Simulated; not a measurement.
Run report: C2H4Si2, single-point calculation

C2H4Si2, computed with RKS r2SCAN-D4/def2-TZVPP.

The geometry is a minimum found at another level. The geometry comes from this level: PBE0-D4/def2-TZVP.

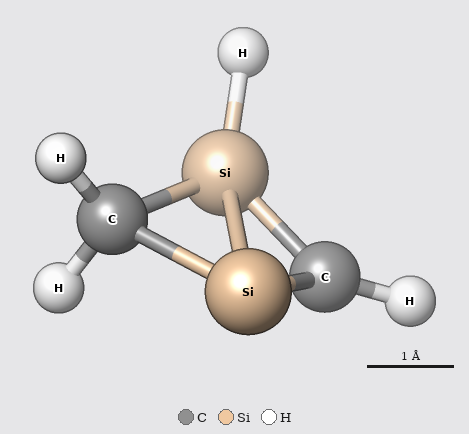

*The structure as given in the input (ball-and-stick view, seen at a tilt).*

## Results in brief

| quantity | value |
| --- | --- |
| outcome | converged |
| total energy | −17890.7191 eV |
| mean-field energy | −17890.6722 eV |
| dispersion energy | −0.0470 eV |
| SCF solution under orbital rotations | stable |
| hardware | 2 threads of Arm Neoverse V2, 95 GiB of memory available, shared host |
| wall time | 5.5 s (CPU time 10 s) |
| peak memory | 0.25 GiB |

## Input file
```yaml
crystal:
  periodic: [false, false, false]
  atoms:
    - {symbol: C, position_ang: [-0.270803, 1.333957, -0.655820]}
    - {symbol: Si, position_ang: [-0.196850, -0.224708, -1.586906]}
    - {symbol: Si, position_ang: [0.319593, 0.461982, 0.728096]}
    - {symbol: C, position_ang: [-0.206262, -1.190542, 0.164498]}
    - {symbol: H, position_ang: [-0.316649, 2.367396, -0.967677]}
    - {symbol: H, position_ang: [1.483532, 0.749651, 1.625429]}
    - {symbol: H, position_ang: [-1.240922, -1.430333, 0.408059]}
    - {symbol: H, position_ang: [0.428360, -2.067413, 0.284332]}
basis:
  gaussian: {orbitals: def2-TZVPP}
hamiltonian: {xc: r2scan, dispersion: d4}
```

Command:
```bash
dft run in.yaml --threads 2 --pin off --events-out ev --progress --plain --max-ram 4352MiB
```

## Log
```
Functional definition: r2SCAN
  name "r2SCAN"
  cite "Furness, Kaplan, Ning, Perdew & Sun, J. Phys. Chem. Lett. 11, 8208 (2020) doi:10.1021/acs.jpclett.0c02405"
  cite "Furness, Kaplan, Ning, Perdew & Sun, J. Phys. Chem. Lett. 11, 9248 (2020) doi:10.1021/acs.jpclett.0c03077"
  parent r2scan
  parameter k0 = 0.174
  parameter k1 = 0.065
  parameter a1 = 4.9479
  exchange = r2scan_x(k0 = k0, k1 = k1, a1 = a1)
  correlation = r2scan_c
1172 factors; their error is unknown
mean field evaluation 1: about -17872.9872 eV, gradient 8.5e1 eV
mean field evaluation 2: about -17822.1169 eV, gradient 1.4e2 eV
mean field evaluation 4: about -17889.0378 eV, gradient 2.4e1 eV
mean field evaluation 8: about -17890.7082 eV, gradient 3.1e-1 eV
mean field evaluation 16: about -17890.6722 eV, gradient 2.1e-4 eV
mean field -17890.67215798 eV, -657.4700750726 hartree, gradient 1.8e-5 eV, S^2 0.000000; 0 other end points of the search recorded, 0 dependent functions left out
reference -17890.67216955 eV, -657.4700754979 hartree; 22, 22 occupied and 180, 180 virtual orbitals, 1172 factors
Total energy: -17890.71913199 eV, -657.4718013357 hartree
```
